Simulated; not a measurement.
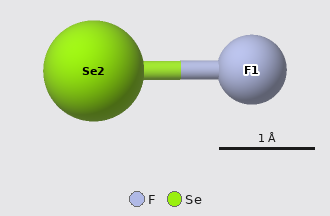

**Figure 1.** The input geometry (ball-and-stick view, seen on its broad side; atoms are numbered from 1 in the order of the input).

## Single-point calculation, with input and output: SeF

SeF, multiplicity 2, SMILES F[Se], computed with UKS B3LYP5/aug-cc-pVDZ.

The geometry was changed on purpose from one at this level: PBE0-D4/def2-TZVP. Figures and captions count atoms from 1; the log counts them from 0 in places.

**The program's output**
```
Functional definition: B3LYP5
  name "B3LYP5"
  cite "Stephens, Devlin, Chabalowski & Frisch, J. Phys. Chem. 98, 11623 (1994) doi:10.1021/j100096a001"
  cite "Becke, Phys. Rev. A 38, 3098 (1988) doi:10.1103/PhysRevA.38.3098"
  cite "Lee, Yang & Parr, Phys. Rev. B 37, 785 (1988) doi:10.1103/PhysRevB.37.785"
  cite "Vosko, Wilk & Nusair, Can. J. Phys. 58, 1200 (1980) doi:10.1139/p80-159"
  parameter a0 = 0.2
  parameter ax = 0.72
  parameter ac = 0.81
  exchange = (1 - a0 - ax)*slater_x + ax*b88_x + a0*exact_x
  correlation = (1 - ac)*vwn5_c + ac*lyp_c
1068 factors; integrals over basis functions are off by at most 4.6e-9 eV
mean field evaluation 1: about -68059.6476 eV, gradient 1.9e1 eV
mean field evaluation 2: about -68055.0050 eV, gradient 4.2e1 eV
mean field evaluation 4: about -68060.7629 eV, gradient 5.8e-1 eV
mean field evaluation 8: about -68060.8040 eV, gradient 5.8e-2 eV
mean field evaluation 16: about -68060.8040 eV, gradient 3.7e-5 eV
mean field evaluation 32: about -68060.8040 eV, gradient 1.9e-8 eV
mean field -68060.80400050 eV, -2501.1884137485 hartree, gradient 3.0e-8 eV, S^2 0.752198; 1 other end points of the search recorded, 0 dependent functions left out
the calculation of the forces begins
reference -68060.80402817 eV, -2501.1884147653 hartree; 22, 21 occupied and 37, 38 virtual orbitals, 1068 factors
Total energy: -68060.80402817 eV, -2501.1884147653 hartree
Atom 0 at     0.000000    -0.000000     0.033620 Å, force    -0.000000    -0.000000    -3.931818 eV/Å
Atom 1 at    -0.000000     0.000000     1.701686 Å, force     0.000000    -0.000000     3.931818 eV/Å
Dipole moment:     0.000000     0.000000     0.209648 e Å
```

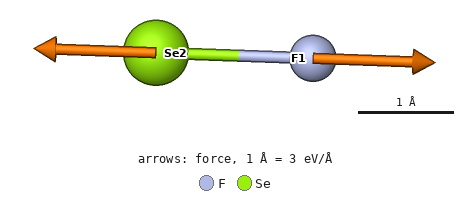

**Figure 2.** Forces on the atoms as orange arrows (ball-and-stick view, seen at a tilt; atoms are numbered from 1 in the order of the input). The largest act on Se2 (3.93 eV/Å); F1 (3.93 eV/Å). The geometry is not a stationary point of this energy.

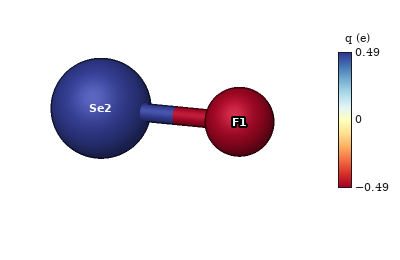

**Figure 3.** Mulliken charges, as the colour of each atom (ball-and-stick view, seen at a tilt; atoms are numbered from 1 in the order of the input). By element: F −0.47 and Se +0.47 e.

The run was set up as follows.

**Input**
```yaml
crystal:
  periodic: [false, false, false]
  atoms:
    - {symbol: F, position_ang: [0.000000, -0.000000, 0.033620]}
    - {symbol: Se, position_ang: [-0.000000, 0.000000, 1.701686]}
basis:
  gaussian: {orbitals: aug-cc-pVDZ}
magnetization: {spin_polarized: true, initial_magnetization: 1}
hamiltonian: {xc: {name: B3LYP5}}
accuracy: high
output: {forces: true}
```

Run as:
```bash
dft run in.yaml --threads 4 --pin off --events-out ev --progress --plain --max-ram 10444MiB
```

**Results in brief**

```csv
quantity,value
outcome,converged
total energy,−68060.8040 eV
⟨S²⟩,0.752
SCF solution under orbital rotations,stable
largest force (length of the vector),3.932 eV/Å
dipole moment,1.01 D
hardware,"4 threads of Arm Neoverse V2, 23 GiB of memory available, shared host"
wall time,2.4 s (CPU time 8.1 s)
peak memory,0.22 GiB
```
